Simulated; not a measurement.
Run report: Cu12CO, single-point calculation (part 1 of 2)

System: Cu12CO (slab, 14 atoms in the cell).
Method: DFT PBE, scalar-relativistic, plane waves, PAW, PAW set soft_1, no spin polarisation.

The structure derives from an entry of the Crystallography Open Database. Figures and captions count atoms from 1; the log counts them from 0 in places.

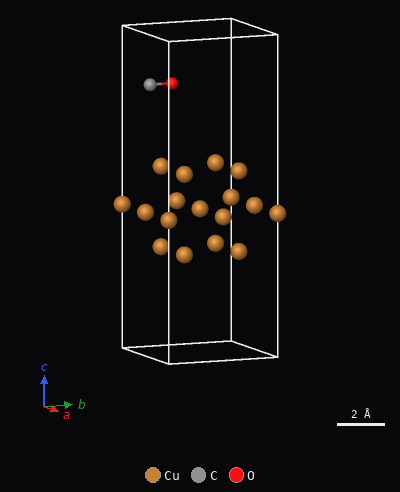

**Figure 1.** The input geometry (ball-and-stick view of the cell of the calculation, with the vacuum cut short, seen slightly off an axis). An atom can appear more than once, as a periodic image.

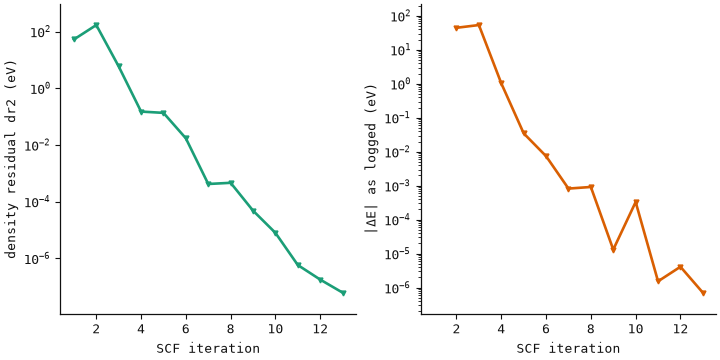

**Figure 2.** Convergence of the self-consistent field: density residual dr2 and size of the energy change against the SCF iteration. The residual comes down, with one marked jump up, by a factor of about 3, at step 2.

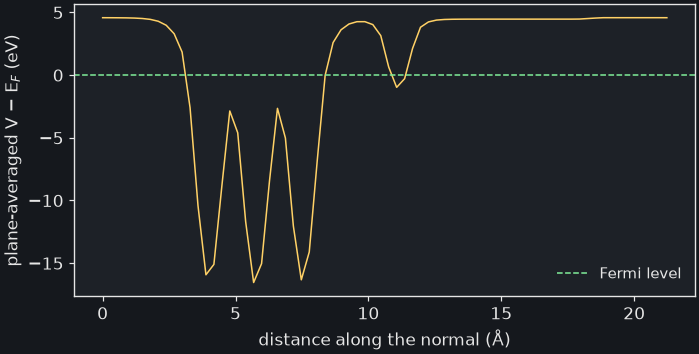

**Figure 3.** Plane average of the electrostatic potential energy of an electron across the cell, from the Fermi level. The vacuum level lies 4.46 eV above the Fermi level on the upper side and 4.58 eV on the lower.

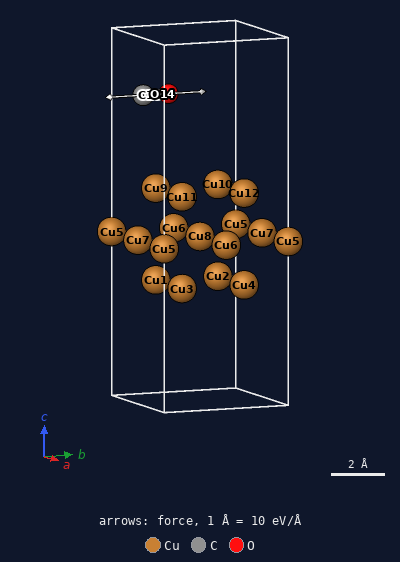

**Figure 4.** Forces on the atoms as white arrows (ball-and-stick view of the cell of the calculation, with the vacuum cut short, seen slightly off an axis; atoms are numbered from 1 in the order of the input); the smallest are left out. The largest act on C13 (16.00 eV/Å); O14 (16.00 eV/Å). The geometry is not a stationary point of this energy.

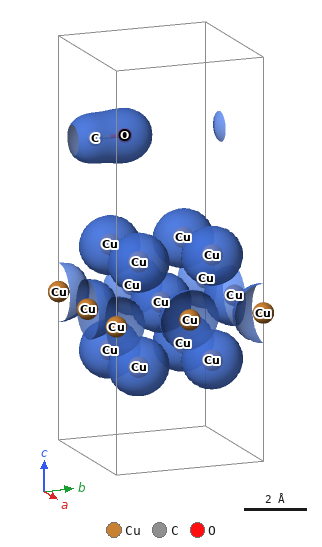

**Figure 5.** Isosurface of the valence pseudo-density at 0.4 e/Å³ (blue), seen slightly off an axis. Sticks mark near contacts. At this value the density breaks into separate islands; it holds about 90 % of the electrons treated as valence (semicore included). It is pinched off along the Cu–Cu (2.53 Å) contacts. On the grid the lowest density along these lines, outside the cores, is 4.8 e/Å³ (C–O, 1.04 Å) and 0.28 e/Å³ (Cu–Cu, 2.53 Å). Core electrons are frozen (PAW), so the fields are smoothed inside the atomic spheres.

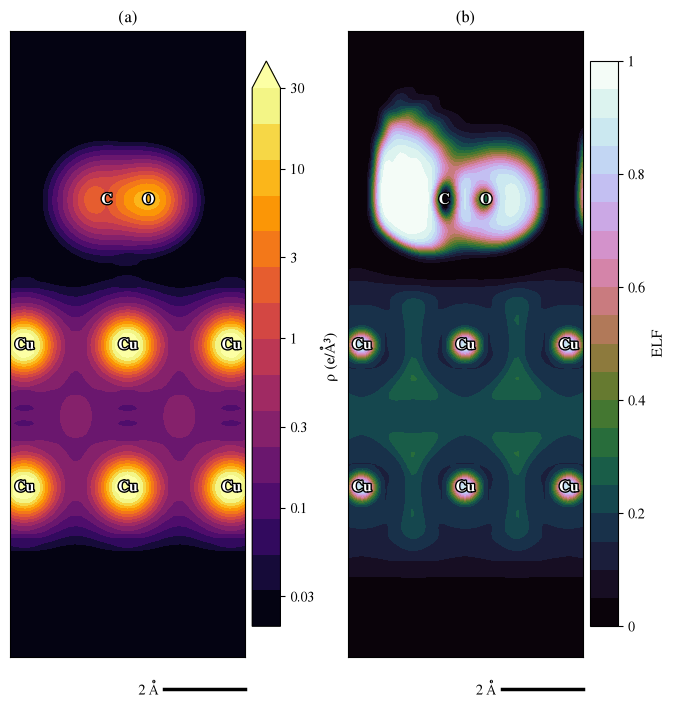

**Figure 6.** (a) valence charge density (pseudo); (b) electron localisation function on the (100) plane of the calculation cell, a cut from vacuum to vacuum. The section cuts through Cu, C and O sites. C–O (1.04 Å): ρ at the midpoint is about 5.1 e/Å³; the ELF peaks at about 0.85 between the atoms (inside overlapping PAW spheres, so only a guide); a multiple bond by its length, whose ELF region spreads away from the axis. The density dies away to nearly zero in the vacuum. The strong features right at Cu lie inside the PAW spheres (semicore, d or f shells) and say nothing about bonding.

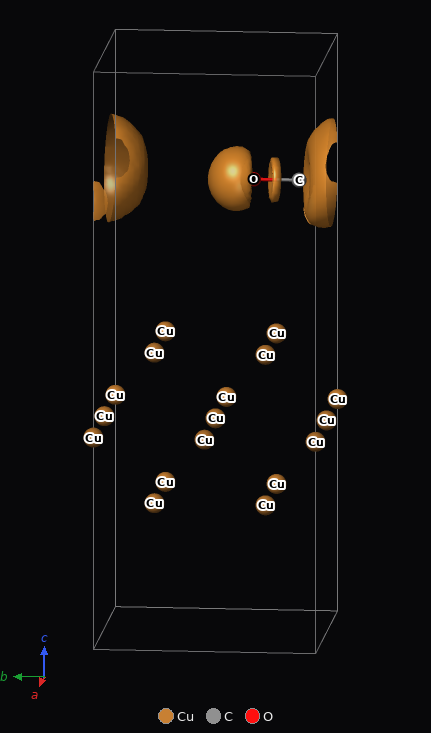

**Figure 7.** Isosurface of the ELF at 0.8 (orange), seen at an oblique angle. Core shells and regions of very low density are left out. Sticks mark near contacts. Profiles from the grid: C–O (1.04 Å): the ELF peaks at about 0.85 between the atoms (inside overlapping PAW spheres, so only a guide) (a multiple bond by its length, whose ELF region spreads away from the axis). Cu–Cu (2.53 Å): the ELF is about 0.20 at the midpoint; no localised pair between them.

The input that produced these results follows, with the program's output.

Input
```yaml
crystal:
  lattice:
    - [5.1319544646, 0.0, 0.0]
    - [0.0, 5.1319544646, 0.0]
    - [0.0, 0.0, 21.527931497]
  atoms:
    - { symbol: Cu, position: [0.25, 0.25, 0.1858051249] }
    - { symbol: Cu, position: [0.25, 0.75, 0.1858051249] }
    - { symbol: Cu, position: [0.75, 0.25, 0.1858051249] }
    - { symbol: Cu, position: [0.75, 0.75, 0.1858051249] }
    - { symbol: Cu, position: [0.0, 0.0, 0.2677460932] }
    - { symbol: Cu, position: [0.0, 0.5, 0.2677460932] }
    - { symbol: Cu, position: [0.5, 0.0, 0.2677460932] }
    - { symbol: Cu, position: [0.5, 0.5, 0.2677460932] }
    - { symbol: Cu, position: [0.25, 0.25, 0.349682063] }
    - { symbol: Cu, position: [0.25, 0.75, 0.349682063] }
    - { symbol: Cu, position: [0.75, 0.25, 0.349682063] }
    - { symbol: Cu, position: [0.75, 0.75, 0.349682063] }
    - { symbol: C, position: [0.25, 0.1486740815, 0.5169066753] }
    - { symbol: O, position: [0.25, 0.3513259185, 0.5169066753] }
basis:
  ecutwfc: 420
kpoints:
  mp_grid: { grid: [5, 5, 1] }
hamiltonian:
  xc: pbe
  pseudopotentials: { kind: paw, paw: { folder: soft_1 } }
scf:
  occupations: { method: gaussian, width: 0.1 }
output:
  forces: true
  eigenvalues: true
  write_density: true
  write_potential: true
  elf: true
  volumetric_format: npy
efield:
  axis: 3
  dipole_correction: true
  ramp_width: 0.04
```

Launched with:
```bash
dft run input.yaml --threads 4 --pin off --max-ram 12288MiB --backend cpu --events-out ev --progress --plain --runs-dir out
```

Output
```
Engine: dft, aarch64-unknown-linux-gnu
Pseudopotentials: kind: paw
Pseudopotential: Cu, paw, valence charge 19, recommended cutoff 420 eV (normal), [file]
Pseudopotential: C, paw, valence charge 4, recommended cutoff 420 eV (normal), [file]
Pseudopotential: O, paw, valence charge 6, recommended cutoff 420 eV (normal), [file]
Functional definition: PBE
  parameter kappa = 0.804
  parameter beta = 0.06672455060314922
  exchange = pbe_x(kappa = kappa, mu = beta*pi^2/3)
  correlation = pbe_c(beta = beta)
Crystal: 14 atoms, lattice volume = 566.980 Å³
Basis set: ecut = 420 eV, 11071 PW (Γ), exchange–correlation on 72×72×288 points (8 copies of the dense FFT grid, shifted against one another)
Bands: 143, of which v1, the nominal top of the filled ones, is band 119 counted from 1 (118 counted from 0)
Symmetry: 2 space group operations
Space group: Pm (ITA 6), of the structure as read, at distance tolerance 8.3e-5 Å
k-points: 9 of 25 (time reversal used)
Non-local potential: Cu, projectors of the file, l = 0: 3, l = 1: 2, l = 2: 3, l = 3: 1
Non-local potential: C, projectors of the file, l = 0: 2, l = 1: 2, l = 2: 1
Non-local potential: O, projectors of the file, l = 0: 2, l = 1: 2, l = 2: 1
PAW form: soft (Blöchl's): semilocal exchange-correlation on the pseudo side does not see the compensation charge
PAW one-centre angular grid: Cu, 590 points (default); XC on 64 Gauss nodes
PAW one-centre angular grid: C, 110 points (default); XC on 64 Gauss nodes
PAW one-centre angular grid: O, 110 points (default); XC on 64 Gauss nodes
Initial wavefunctions: pseudopotential atomic-orbital guess
Functional: x = pbe(κ = 0.804, μ = 0.2195149727645171), c = pbe(β = 0.06672455060314922)
```

Timing: the PBE single point behind this (14 atoms in its input) took 74 s (wall time) on 4 threads of Arm Neoverse N1, with a peak memory of 1.9 GiB. The host was shared, so the time is rough. The program was a development build.
